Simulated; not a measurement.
# AlAs (F-43m): ε0 across the axis, mean against strain, fitted and tested on a withheld row

System: AlAs (F-43m), 1 Al and 1 As in the cell. From the study “AlAs (F-43m) under biaxial strain in the (001) plane”.

Method: DFT LDA, scalar-relativistic, plane waves, PAW; PAW set soft_1. Settings shared by all rows: cutoff 420 eV. The PAW files were made for PBE; the program adapts parts of them to the functional of the run, but their partial waves stay those of PBE, an approximation that was not tested in this session. Only the zone centre was solved, so an instability at another wavevector cannot show here.

Stress is positive in compression; energies are extrapolated to zero smearing, and E0 is that at rest; the axis is the normal of the plane; the edges not held and the atoms are relaxed in each cell.

Results; the value marked ? is withheld:

```csv
strain (%),"ε0 across the axis, mean"
-4,10.967
-3,11.040
-2,11.141
-1,11.273
0,11.437
1,11.636
2,11.873
3,12.153
4,?
```

Choose a law, fit it, and give the withheld ε0 across the axis, mean (strain = 4 %).

**Law.** No simple law fixes how ε0 follows the strain; it is smooth while the state stays the same, so a cubic is fitted. In symbols, ε0 = c0 + c1 x + c2 x² + c3 x³, x in %.

**Fit.** Least squares on 8 rows gives c0 = 11.4365, c1 = 0.18128, c2 = 0.017777 and c3 = 4.5455e-4.

| strain (%) | computed | fit | computed − fit |
| --- | --- | --- | --- |
| -4 | 10.967 | 10.9667 | 0.0003 |
| -3 | 11.040 | 11.0404 | -0.0004 |
| -2 | 11.141 | 11.1414 | -0.0004 |
| -1 | 11.273 | 11.2725 | 0.0005 |
| 0 | 11.437 | 11.4365 | 0.0005 |
| 1 | 11.636 | 11.6360 | 0.0000 |
| 2 | 11.873 | 11.8738 | -0.0008 |
| 3 | 12.153 | 12.1526 | 0.0004 |

At zero strain ε0 changes by 1.59 % for each percent of strain.

**Prediction.** At strain = 4 % the law predicts 12.4751. The computed value is 12.482, 0.0069 above the prediction (0.1 % of it). The row lies beyond the fitted rows, so this is an extrapolation. The miss is 15 times the rms residual of the fit, 0.0005.

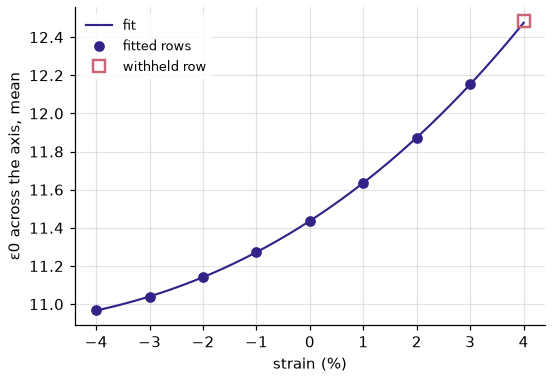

The rows, the fitted law and the withheld row.

Wall times in the study that this comes from, which may hold more runs than are used here (LDA, AlAs, 2 atoms, cutoff 420 eV), all on 4 threads of Intel Xeon at 2.50GHz (Skylake/Cascade Lake), shared host:

| run | k-mesh | runs | wall time |
| --- | --- | --- | --- |
| cell relaxation | 8×8×8 | 1 | 5.7 s |
| cell relaxation | 12×12×12 | 9 | 6.4 to 29 s each |
| DFPT phonons | 12×12×12 | 9 | 73 s to 4.2 min each |

[Logs are printed without paths, hosts, clocks, repeated set-up lines and the standing remarks that a program may print on its own settings, such as how far it seeks lower states.]

[Hosts, paths, dates, database ids (printed as entryN), source tags and the programs' standing remarks are cut or masked in the printed files.]
